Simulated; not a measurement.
# C4N: from a guess to a relaxed structure, part 2 of 4

The task: take a trial cell of C4N to zero force and stress.

DFT PBE, scalar-relativistic, plane waves, PAW. Earlier steps stand in the parts before.

### Step 4. Coarse relaxation

Input file input.yaml:

```yaml
crystal:
  lattice:
    - [-2.46866441, 2.46866441, 2.46866441]
    - [2.46866441, -2.46866441, 2.46866441]
    - [2.46866441, 2.46866441, -2.46866441]
  atoms:
    - { symbol: C, position: [0.0, 0.0, 0.5] }
    - { symbol: C, position: [0.0, 0.5, 0.0] }
    - { symbol: C, position: [0.5, 0.0, 0.0] }
    - { symbol: C, position: [0.5, 0.5, 0.5] }
    - { symbol: "N", position: [0.0, 0.0, 0.0] }
basis:
  ecutwfc: 420
kpoints:
  mp_grid: { grid: [6, 6, 6] }
hamiltonian:
  xc: pbe
scf:
  occupations: { method: gaussian, width: 0.1 }
  lower_state_search: "off"
output:
  forces: true
  stress: true
  eigenvalues: true
relax:
  adjacent_minimum: "off"
  f_tol: 0.04
  max_steps: 70
  cell: { stress_tol: 0.4 }
```

On the command line:

```bash
dft run input.yaml --threads 1 --pin off --max-ram 2560MiB --backend cpu --events-out ev --progress --plain --runs-dir out
```

The log of the run:

```text
Warning: RAYON_NUM_THREADS=1 ignored (pool sized by the plan → 1); use --threads N
Engine: dft, x86_64-unknown-linux-gnu
Pseudopotentials: kind: paw
Pseudopotential: C, paw, valence charge 4, recommended cutoff 420 eV (normal), C.paw
Pseudopotential: N, paw, valence charge 5, recommended cutoff 420 eV (normal), N.paw
Functional definition: PBE
  parameter kappa = 0.804
  parameter beta = 0.06672455060314922
  exchange = pbe_x(kappa = kappa, mu = beta*pi^2/3)
  correlation = pbe_c(beta = beta)
Crystal: 5 atoms, lattice volume = 60.179 Å³
Basis set: ecut = 420 eV, 1205 PW (Γ), exchange–correlation on 60×60×60 points (8 copies of the dense FFT grid, shifted against one another)
Bands: 16, of which v1, the nominal top of the filled ones, is band 11 counted from 1 (10 counted from 0)
Symmetry: 48 space group operations
Space group: Im-3m (ITA 229), of the structure as read, at distance tolerance 3.9e-5 Å
k-points: 16 of 216
Non-local potential: C, projectors of the file, l = 0: 2, l = 1: 2, l = 2: 1
Non-local potential: N, projectors of the file, l = 0: 2, l = 1: 2, l = 2: 1
PAW form: soft (Blöchl's): semilocal exchange-correlation on the pseudo side does not see the compensation charge
PAW one-centre angular grid: C, 110 points (default); XC on 64 Gauss nodes
PAW one-centre angular grid: N, 110 points (default); XC on 64 Gauss nodes
Initial density: superposition of atomic densities (neutral atoms: chi_scale 0, normalization atom), corrected by the library's trained network
Initial wavefunctions: pseudopotential atomic-orbital guess
Functional: x = pbe(κ = 0.804, μ = 0.2195149727645171), c = pbe(β = 0.06672455060314922)
SCF iter   1: F=—  HF=-1363.998707 eV  |F-HF|=—  |Δ(HF+E_count)|=         —  Δρ=8.16e-3  dr2=4.65e-2  ethr=1.77e-3  ⟨swp⟩=4.2  Hψ=1075  notcnv=0
preconditioner: auto → none  [insulator: Δε(μ)=0.118 eV  Ē_g=7.706 eV  σ=0.100 eV  W_gap=0.57  n_scr=12 (ndim 8)  ℏωp=21.9 eV  f_vac=0.000  D(μ)=4.22/eV (n_scr^D=42)  ε∞_Penn≈9.1]
SCF iter   2: F=—  HF=-1363.991024 eV  |F-HF|=—  |Δ(HF+E_count)|=   7.68e-3  Δρ=2.92e-3  dr2=5.63e-3  ethr=2.21e-4  ⟨swp⟩=1.0  Hψ=384  notcnv=0
SCF iter   3: F=—  HF=-1363.990859 eV  |F-HF|=—  |Δ(HF+E_count)|=   1.66e-4  Δρ=3.50e-4  dr2=1.00e-4  ethr=2.68e-5  ⟨swp⟩=2.1  Hψ=311  notcnv=0
SCF iter   4: F=—  HF=-1363.990892 eV  |F-HF|=—  |Δ(HF+E_count)|=   3.31e-5  Δρ=4.65e-5  dr2=3.52e-7  ethr=4.76e-7  ⟨swp⟩=2.3  Hψ=346  notcnv=0
iter 5 did not close the SCF: its close was put off for the readings that it lacked (scf_convergence_deferred on its scf_iter line)
SCF iter   5: F=-1363.990894 eV  HF=-1363.990894 eV  |F-HF|=2.39e-8  |Δ(HF+E_count)|=   1.97e-6  Δρ=1.15e-5  dr2=7.95e-8  ethr=1.67e-9  ⟨swp⟩=2.0  Hψ=409  notcnv=0
SCF iter   6: F=-1363.990894 eV  HF=-1363.990894 eV  |F-HF|=1.14e-10  |Δ(HF+E_count)|=   8.37e-8  Δρ=1.07e-6  dr2=7.73e-10  ethr=3.79e-10  ⟨swp⟩=4.2  Hψ=1056  notcnv=0
SCF 1 converged in 6 iterations: F = -1363.990894 eV  dr2 = 7.73e-10
relax step   1: F+E_penalty+E_count = -1363.99089391 eV  Δ(F+E_penalty+E_count) = +0.000e0 eV  max|allowed force component| = 1.118e-30 eV/Å  Δτ_max = 0.0000 Å  P = -27.726 GPa  Ω = 60.179 Å³  (6 SCF iters, dr2 threshold 1.00e-7 eV, accepted)
Crystal: 5 atoms, lattice volume = 51.800 Å³
Basis set: ecut = 420 eV, 959 PW (Γ), exchange–correlation on 60×60×60 points (8 copies of the dense FFT grid, shifted against one another)
Initial density: handed on by an earlier stage of this run
Initial wavefunctions: those handed on with the density
iter 1 solved again at ethr=2.57e-4 eV; its pass at ethr=3.10e-3 eV (dr2=5.41e-2 eV) is discarded
SCF iter   1: F=—  HF=-1365.400663 eV  |F-HF|=—  |Δ(HF+E_count)|=         —  Δρ=8.09e-3  dr2=5.23e-2  ethr=2.57e-4  ⟨swp⟩=1.0  Hψ=1925  notcnv=0
preconditioner: auto → Kerker (q_TF=auto, 2.347 Å⁻¹)  [metal: Δε(μ)=0.008 eV  Ē_g=8.481 eV  σ=0.100 eV  W_gap=0.04  n_scr=12 (ndim 8)  ℏωp=23.6 eV  f_vac=0.000  D(μ)=5.00/eV (n_scr^D=54)]
SCF iter   2: F=—  HF=-1365.397808 eV  |F-HF|=—  |Δ(HF+E_count)|=   2.85e-3  Δρ=4.35e-3  dr2=1.52e-2  ethr=2.49e-4  ⟨swp⟩=1.0  Hψ=256  notcnv=0
SCF iter   3: F=—  HF=-1365.397063 eV  |F-HF|=—  |Δ(HF+E_count)|=   7.46e-4  Δρ=6.20e-4  dr2=1.71e-4  ethr=7.26e-5  ⟨swp⟩=1.4  Hψ=297  notcnv=0
SCF iter   4: F=—  HF=-1365.397231 eV  |F-HF|=—  |Δ(HF+E_count)|=   1.68e-4  Δρ=1.25e-4  dr2=6.03e-6  ethr=8.16e-7  ⟨swp⟩=2.2  Hψ=407  notcnv=0
iter 5 did not close the SCF: its close was put off for the readings that it lacked (scf_convergence_deferred on its scf_iter line)
SCF iter   5: F=-1365.397241 eV  HF=-1365.397240 eV  |F-HF|=3.21e-7  |Δ(HF+E_count)|=   9.25e-6  Δρ=2.12e-5  dr2=2.56e-7  ethr=2.87e-8  ⟨swp⟩=2.1  Hψ=401  notcnv=0
SCF iter   6: F=-1365.397241 eV  HF=-1365.397241 eV  |F-HF|=1.22e-8  |Δ(HF+E_count)|=   4.16e-7  Δρ=5.02e-6  dr2=1.53e-8  ethr=1.22e-9  ⟨swp⟩=2.5  Hψ=935  notcnv=0
SCF 2 converged in 6 iterations: F = -1365.397241 eV  dr2 = 1.53e-8
relax step   2: F+E_penalty+E_count = -1365.39724069 eV  Δ(F+E_penalty+E_count) = -1.406e0 eV  max|allowed force component| = 1.538e-30 eV/Å  Δτ_max = 0.0000 Å  P = -24.817 GPa  Ω = 51.800 Å³  energy of the carried Pulay correction = +1.981e-2 eV  (6 SCF iters, dr2 threshold 5.00e-7 eV, accepted)
Crystal: 5 atoms, lattice volume = 44.237 Å³
Basis set: ecut = 420 eV, 887 PW (Γ), exchange–correlation on 60×60×60 points (8 copies of the dense FFT grid, shifted against one another)
iter 1 solved again at ethr=7.37e-4 eV; its pass at ethr=3.10e-3 eV (dr2=1.55e-1 eV) is discarded
SCF iter   1: F=—  HF=-1366.446179 eV  |F-HF|=—  |Δ(HF+E_count)|=         —  Δρ=1.58e-2  dr2=1.54e-1  ethr=7.37e-4  ⟨swp⟩=1.0  Hψ=1941  notcnv=0
preconditioner: auto → Kerker (q_TF=auto, 2.410 Å⁻¹)  [metal: Δε(μ)=0.047 eV  Ē_g=9.492 eV  σ=0.100 eV  W_gap=0.26  n_scr=12 (ndim 8)  ℏωp=25.6 eV  f_vac=0.000  D(μ)=4.68/eV (n_scr^D=54)]
SCF iter   2: F=—  HF=-1366.435077 eV  |F-HF|=—  |Δ(HF+E_count)|=   1.11e-2  Δρ=8.30e-3  dr2=4.32e-2  ethr=7.32e-4  ⟨swp⟩=1.0  Hψ=256  notcnv=0
SCF iter   3: F=—  HF=-1366.430859 eV  |F-HF|=—  |Δ(HF+E_count)|=   4.22e-3  Δρ=1.11e-3  dr2=4.32e-4  ethr=2.06e-4  ⟨swp⟩=1.2  Hψ=270  notcnv=0
SCF iter   4: F=—  HF=-1366.431069 eV  |F-HF|=—  |Δ(HF+E_count)|=   2.10e-4  Δρ=2.45e-4  dr2=1.55e-5  ethr=2.06e-6  ⟨swp⟩=2.4  Hψ=405  notcnv=0
SCF iter   5: F=—  HF=-1366.431085 eV  |F-HF|=—  |Δ(HF+E_count)|=   1.62e-5  Δρ=6.62e-5  dr2=2.24e-6  ethr=7.38e-8  ⟨swp⟩=2.1  Hψ=400  notcnv=0
SCF iter   6: F=-1366.431085 eV  HF=-1366.431085 eV  |F-HF|=4.12e-8  |Δ(HF+E_count)|=   5.27e-7  Δρ=1.40e-5  dr2=1.02e-7  ethr=2.38e-9  ⟨swp⟩=5.4  Hψ=1124  notcnv=0
SCF 3 converged in 6 iterations: F = -1366.431085 eV  dr2 = 1.02e-7
relax step   3: F+E_penalty+E_count = -1366.43108531 eV  Δ(F+E_penalty+E_count) = -1.034e0 eV  max|allowed force component| = 6.784e-30 eV/Å  Δτ_max = 0.0000 Å  P = -16.919 GPa  Ω = 44.237 Å³  energy of the carried Pulay correction = +4.044e-2 eV  (6 SCF iters, dr2 threshold 5.00e-7 eV, accepted)
[... 11 lines left out ...]
relax step   4: F+E_penalty+E_count = -1366.87759521 eV  Δ(F+E_penalty+E_count) = -4.465e-1 eV  max|allowed force component| = 1.532e-30 eV/Å  Δτ_max = 0.0000 Å  P = -0.699 GPa  Ω = 37.449 Å³  energy of the carried Pulay correction = +6.168e-2 eV  (6 SCF iters, dr2 threshold 5.00e-7 eV, accepted)
[... 13 lines left out ...]
relax step   5: F+E_penalty+E_count = -1366.87875609 eV  Δ(F+E_penalty+E_count) = -1.161e-3 eV  max|allowed force component| = 1.433e-30 eV/Å  Δτ_max = 0.0000 Å  P = -0.039 GPa  Ω = 37.244 Å³  energy of the carried Pulay correction = +6.237e-2 eV  (6 SCF iters, dr2 threshold 5.00e-7 eV, accepted)
[... 12 lines left out ...]
relax step   6: F+E_penalty+E_count = -1366.86522777 eV  Δ(F+E_penalty+E_count) = +1.353e-2 eV  max|allowed force component| = 2.025e-30 eV/Å  Δτ_max = 0.0000 Å  P = -0.551 GPa  Ω = 37.244 Å³  stress off target by 5.51e-1 GPa  SCF on the basis re-selected at this cell (its energy is not comparable with the rows above)  (6 SCF iters)
[... 14 lines left out ...]
relax step   7: F+E_penalty+E_count = -1366.86620289 eV  Δ(F+E_penalty+E_count) = -9.751e-4 eV  max|allowed force component| = 9.950e-30 eV/Å  Δτ_max = 0.0000 Å  P = +0.022 GPa  Ω = 37.074 Å³  energy of the carried Pulay correction = +6.938e-4 eV  (6 SCF iters, dr2 threshold 5.00e-7 eV, accepted)
iter 1 solved again at ethr=9.72e-7 eV; its pass at ethr=3.10e-3 eV (dr2=2.04e-4 eV) is discarded
SCF iter   1: F=—  HF=-1366.865741 eV  |F-HF|=—  |Δ(HF+E_count)|=         —  Δρ=1.77e-5  dr2=2.21e-8  ethr=9.72e-7  ⟨swp⟩=2.3  Hψ=1694  notcnv=0
eigensolver tolerance schedule: the retry pair's looser diagonalisation over-reported the residual by 9239.45 of it (diagonalisation noise at an unbounded share of the residual, at the tolerance the schedule requests for it); recorded, not acted on — ethr = c·dr2/N_el stays at c = 1.0e-1
preconditioner: auto → Kerker (q_TF=auto, 2.482 Å⁻¹)  [metal: Δε(μ)=0.048 eV  Ē_g=10.932 eV  σ=0.100 eV  W_gap=0.26  n_scr=12 (ndim 8)  ℏωp=27.9 eV  f_vac=0.000  D(μ)=4.09/eV (n_scr^D=54)]
SCF iter   2: F=—  HF=-1366.865742 eV  |F-HF|=—  |Δ(HF+E_count)|=   1.05e-6  Δρ=9.00e-6  dr2=3.78e-9  ethr=1.05e-10  ⟨swp⟩=3.0  Hψ=501  notcnv=0
iter 3 did not close the SCF: its close was put off for the readings that it lacked (scf_convergence_deferred on its scf_iter line)
SCF iter   3: F=-1366.865742 eV  HF=-1366.865742 eV  |F-HF|=4.47e-10  |Δ(HF+E_count)|=   1.47e-8  Δρ=1.60e-6  dr2=1.18e-10  ethr=1.80e-11  ⟨swp⟩=2.1  Hψ=426  notcnv=0
iter 4 did not close the SCF: its close was put off for the readings that it lacked (scf_convergence_deferred on its scf_iter line)
SCF iter   4: F=-1366.865742 eV  HF=-1366.865742 eV  |F-HF|=1.36e-12  |Δ(HF+E_count)|=  4.65e-10  Δρ=1.60e-7  dr2=3.31e-12  ethr=1.00e-12  ⟨swp⟩=2.7  Hψ=442  notcnv=0
iter 5 did not close the SCF: its close was put off for the readings that it lacked (scf_convergence_deferred on its scf_iter line)
SCF iter   5: F=-1366.865742 eV  HF=-1366.865742 eV  |F-HF|=2.27e-13  |Δ(HF+E_count)|=  1.59e-12  Δρ=1.18e-8  dr2=4.03e-14  ethr=1.00e-12  ⟨swp⟩=1.0  Hψ=256  notcnv=0
iter 6 did not close the SCF: its close was put off for the readings that it lacked (scf_convergence_deferred on its scf_iter line)
SCF iter   6: F=-1366.865742 eV  HF=-1366.865742 eV  |F-HF|=2.27e-13  |Δ(HF+E_count)|=  4.55e-13  Δρ=3.24e-9  dr2=3.87e-15  ethr=1.00e-12  ⟨swp⟩=1.0  Hψ=256  notcnv=0
SCF iter   7: F=-1366.865742 eV  HF=-1366.865742 eV  |F-HF|=0.00e0  |Δ(HF+E_count)|=  2.27e-13  Δρ=1.02e-9  dr2=2.02e-16  ethr=1.00e-12  ⟨swp⟩=1.0  Hψ=576  notcnv=0
SCF 8 converged in 7 iterations: F = -1366.865742 eV  dr2 = 2.02e-16
relax step   8: F+E_penalty+E_count = -1366.86574172 eV  Δ(F+E_penalty+E_count) = +4.612e-4 eV  max|allowed force component| = 8.648e-30 eV/Å  Δτ_max = 0.0000 Å  P = +0.000 GPa  Ω = 37.074 Å³  stress off target by 2.95e-4 GPa  SCF on the basis re-selected at this cell (its energy is not comparable with the rows above)  (7 SCF iters)
basis re-selected at this cell: Δ(F+E_penalty+E_count) = +4.612e-4 eV, ΔP = -0.022 GPa vs the last step (what re-selecting the basis moved, of the pressure what is left beyond the Pulay correction that the steps carried, after the strain that the cell walked since its last selection, with what the two solves' SCF thresholds leave and, on support functions, any second-order correction that the steps lacked; it is no measure of the basis error at this ecutwfc). This SCF's stress stands 2.95e-4 GPa from its target on what of the cell is left free (relax.cell.stress_tol is 4.00e-1 GPa) and its largest allowed force component is 8.65e-30 eV/Å (relax.f_tol is 4.00e-2 eV/Å): within both
SCF converged after 7 iterations
Free energy (F): -1366.865742 eV
Harris-Foulkes:  -1366.865742 eV  (|F-HF|=0.00e0)
Internal energy: -1366.845268 eV  (E = F + TS)
E sigma→0 (E₀):  -1366.855505 eV
Entropy (-TS):   -0.020474 eV (-4.095 meV/atom)
Fermi energy:    9.825885 eV
--- Per-component energies (eV) ---
  E_band       = 39.479338
  E_kinetic    = 442.476109
  E_local      = -418.542978  (includes V_loc(G=0)·N_el)
  E_nonlocal   = 159.442423
  E_hartree    = 97.263065
  E_xc         = -243.880141
  E_vxc        = -303.618391  (∫ρ·V_xc dr)
  E_paw        = -515.331094  (= ΣΔE_a)
  E_vpaw       = -34.804037  (= ΣTr[D̂ρ^β])
  E_aug_tail   = 0.000081  (compensation charges beyond the density's cutoff)
  E_ewald      = -888.272734
  E_smearing   = -0.020474  (= −TS)
  E_closure    = 0.000000  (closes the sum)
  Σ components = -1366.865742   (vs F -1366.865742, Δ=0.00e0)
--- Forces (eV/Å), atoms counted from 1 ---
  atom   1  C      0.00000000     0.00000000    -0.00000000
  atom   2  C      0.00000000    -0.00000000     0.00000000
  atom   3  C      0.00000000     0.00000000    -0.00000000
  atom   4  C      0.00000000    -0.00000000     0.00000000
  atom   5  N     -0.00000000     0.00000000     0.00000000
  max |Σ_I F_I| component: 3.90e-30 eV/Å
--- Stress (GPa, compression-positive) ---
        0.000295      -0.000000      -0.000000
        0.000000       0.000295      -0.000000
       -0.000000      -0.000000       0.000295
  P = ⅓ Tr σ = 0.0003 GPa (0.003 kbar)
--- Band table (eV; the first three rows and the last of 16) ---
  k-point 0: bands = ["-11.2488", "0.0581", "0.0581", "0.0581", "0.8146", "3.4357", "3.4357", "3.4357", "5.6819", "5.6819", "5.6819", "13.0736", "13.0736", "13.0736", "17.3338", "17.4715"]
  k-point 1: bands = ["-10.9899", "-2.0538", "-0.5696", "0.1130", "1.7648", "2.5458", "3.9444", "4.6625", "5.7692", "6.6308", "7.1493", "12.1242", "12.2819", "13.2333", "16.6362", "17.5805"]
  k-point 2: bands = ["-10.3418", "-4.1655", "-1.3521", "0.2060", "1.0756", "1.6165", "6.0419", "6.2374", "7.1898", "8.6096", "9.7036", "10.1554", "10.6688", "12.8740", "15.1567", "15.2245"]
  k-point 15: bands = ["-9.0533", "-3.5886", "-3.5886", "-3.5886", "1.8573", "1.8573", "7.9234", "7.9234", "7.9234", "9.1232", "10.0291", "10.0291", "10.0291", "12.5547", "15.9791", "15.9791"]
--- Relaxed structure (6 steps of the walk, 6 accepted, 2 SCFs on fresh bases) ---
  F+E_penalty+E_count = -1366.86574172 eV   max|allowed force component| = 8.648e-30 eV/Å   (the final SCF, on the basis selected at the relaxed cell)
  cell:  # Å, volume = 37.0736 Å³
    - [-2.100559026677706, 2.1005590266777063, 2.1005590266777063]
    - [2.100559026677706, -2.1005590266777063, 2.1005590266777063]
    - [2.100559026677706, 2.1005590266777063, -2.1005590266777063]
  atoms:
    - { symbol: C, position: [0.0, 5.551115123125783e-17, 0.5] }
    - { symbol: C, position: [0.0, 0.5, 5.551115123125783e-17] }
    - { symbol: C, position: [0.5, -5.551115123125783e-17, -5.551115123125783e-17] }
    - { symbol: C, position: [0.5, 0.5, 0.5] }
    - { symbol: N, position: [4.185182740498189e-36, -8.573529691751497e-36, -1.4627823171118462e-36] }
```

It took 5.4 s on 1 thread of Intel Xeon Platinum 8488C (Sapphire Rapids), shared host; peak memory 0.38 GiB.

The steps of the relaxation:

| step | energy from step 1 (eV/cell) | largest force component (eV/Å) | pressure (GPa) | volume (Å³) |
| --- | --- | --- | --- | --- |
| 1 | 0.0000 | 0.0000 | -27.73 | 60.18 |
| 2 | -1.4063 | 0.0000 | -24.82 | 51.80 |
| 3 | -2.4402 | 0.0000 | -16.92 | 44.24 |
| 4 | -2.8867 | 0.0000 | -0.70 | 37.45 |
| 5 | -2.8879 | 0.0000 | -0.04 | 37.24 |
| 6 | -2.8743 | 0.0000 | -0.55 | 37.24 |
| 7 | -2.8753 | 0.0000 | 0.02 | 37.07 |
| 8 | -2.8748 | 0.0000 | 0.00 | 37.07 |

Step 1 is the start. Steps 6, 8 each repeat the geometry before them on a plane-wave basis chosen anew, so the energy can jump there without any move.

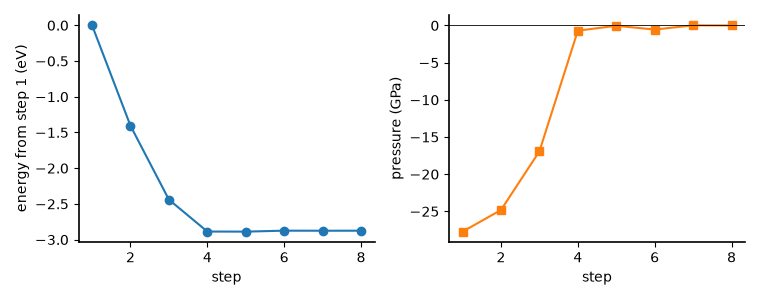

Energy and pressure along the relaxation.

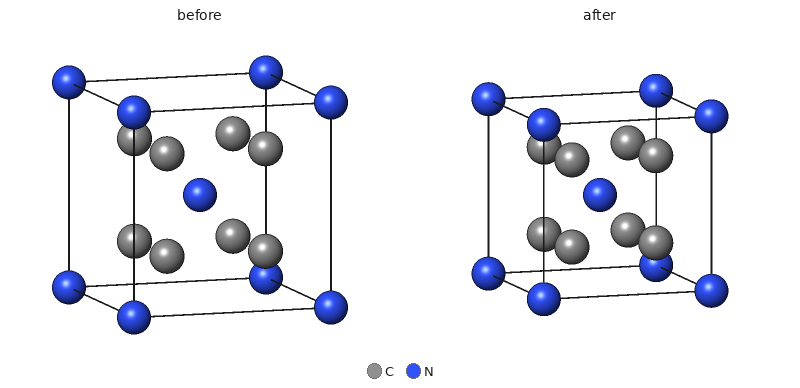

Before and after, at one scale.

Lengths and angles in the start's conventional setting:

|  | before | after | change |
| --- | --- | --- | --- |
| a (Å) | 4.937 | 4.201 | -14.9 % |
| b (Å) | 4.937 | 4.201 | -14.9 % |
| c (Å) | 4.937 | 4.201 | -14.9 % |
| volume (Å³/atom) | 12.04 | 7.41 | -38.4 % |
| shortest distance (Å) | 2.138 | 1.819 | -14.9 % |
| space group (0.01 Å) | Im-3m | Im-3m | same |

The run keeps the 48 symmetry operations of the start, so it could not have lowered the symmetry.

### Step 5. Spin check on a coarse mesh

Input file input.yaml:

```yaml
crystal:
  lattice:
    - [-2.1005590267, 2.1005590267, 2.1005590267]
    - [2.1005590267, -2.1005590267, 2.1005590267]
    - [2.1005590267, 2.1005590267, -2.1005590267]
  atoms:
    - { symbol: C, position: [0.0, 0.0, 0.5], spin: 1.0 }
    - { symbol: C, position: [0.0, 0.5, 0.0], spin: 1.0 }
    - { symbol: C, position: [0.5, 0.0, 0.0], spin: 1.0 }
    - { symbol: C, position: [0.5, 0.5, 0.5], spin: 1.0 }
    - { symbol: "N", position: [0.0, 0.0, 0.0], spin: 1.0 }
basis:
  ecutwfc: 420
kpoints:
  mp_grid: { grid: [6, 6, 6] }
hamiltonian:
  xc: pbe
scf:
  occupations: { method: gaussian, width: 0.1 }
  lower_state_search: "off"
output:
  forces: true
  stress: true
  eigenvalues: true
  populations: true
magnetization:
  spin_polarized: true
```

On the command line:

```bash
dft run input.yaml --threads 1 --pin off --max-ram 2560MiB --backend cpu --events-out ev --progress --plain --runs-dir out
```

The log of the run, cut to the lines that bear on the results:

```text
[...]
SCF converged after 16 iterations
Magnetization: 0.2390 μB (10.6195 up, 10.3805 down)
Absolute magnetization: 0.2398 μB (∫|ρ↑−ρ↓|, with the PAW one-centre terms)
Spin contamination: 0.0005 ħ² per cell (⟨S²⟩ above its minimum at these occupations)
[...]
  k-point 0 ↑: bands = ["-11.3001", "0.0107", "0.0107", "0.0107", "0.7443", "3.4061", "3.4061", "3.4061", "5.6524", "5.6524", "5.6524", "13.0242", "13.0242", "13.0242", "17.3134", "17.4615", "17.4615", "18.1830"]
[...]
--- Löwdin populations: 5 sites ---
  site symbol       q [e]    m [muB]
     0      C      3.9943     0.0303
     1      C      3.9943     0.0303
     2      C      3.9943     0.0303
     3      C      3.9943     0.0303
     4      N      4.9210     0.1152
  spilling = 0.004844 (of n_electrons = 21.000000)
```

Run time: 2 s. Hardware: 1 thread of Intel Xeon Platinum 8488C (Sapphire Rapids), shared host; peak memory 0.33 GiB.

By site:

```
atom  moment in the atom's sphere (μB)  Löwdin electrons
  C1                              0.02              3.99
  C2                              0.02              3.99
  C3                              0.02              3.99
  C4                              0.02              3.99
  N5                              0.11              4.92
```

The same cell is solved with trial moments on C and N. The largest site moment that stays is 0.11 μB and the cell's total 0.24 μB. The workflow keeps spin only above 0.25 μB on a site, so the next run goes without spin.

(Part 2 of 4 ends here.)
